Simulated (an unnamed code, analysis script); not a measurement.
# Energy of spin spirals in MnPd

MnPd in the tetragonal space group P4/mmm; a = 2.877 Å and c = 3.585 Å. In a spin spiral the moment turns by a fixed angle from cell to cell, set by the wavevector q: Γ is the ferromagnet. The energies were computed in the unnamed code with PBE, for flat spirals of the Mn moments (3.89 μB at Γ), without spin–orbit coupling.

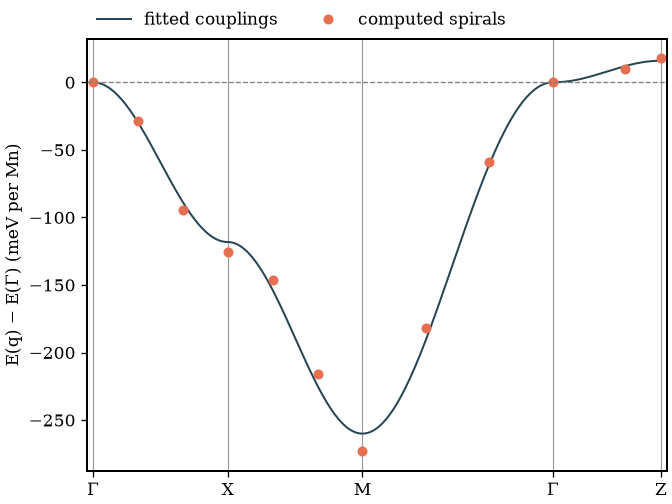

The lowest of the computed points lies at M, q = (0.5, 0.5, 0) in units of the primitive cell's reciprocal vectors, 272.9 meV per Mn below the ferromagnet. There the moments alternate between two opposite directions, so the crystal prefers an antiferromagnetic order on this path. The line is a Heisenberg model with three shells of couplings, fitted to all spirals that were run; it misses the points shown by 12.9 meV at most. Its strongest coupling is −32.5 meV, between Mn atoms 2.88 Å apart (each pair counted twice in the energy, positive for parallel). The measured Néel temperature is about 780 K (arXiv:2003.11569), though the pattern of that order isn't compared here.

Wall times in the study that this comes from, which may hold more runs than are used here (unnamed code, SCF, from a saved state, PBE, spin spiral, MnPd, 2 atoms, k-mesh 12×12×12, cutoff 420 eV): 11 runs, 59 s to 5.1 min each, on 1 thread of Arm Neoverse V1, shared host.

Each time is that of one step. Some steps read the files of earlier runs, which need not all be listed here.
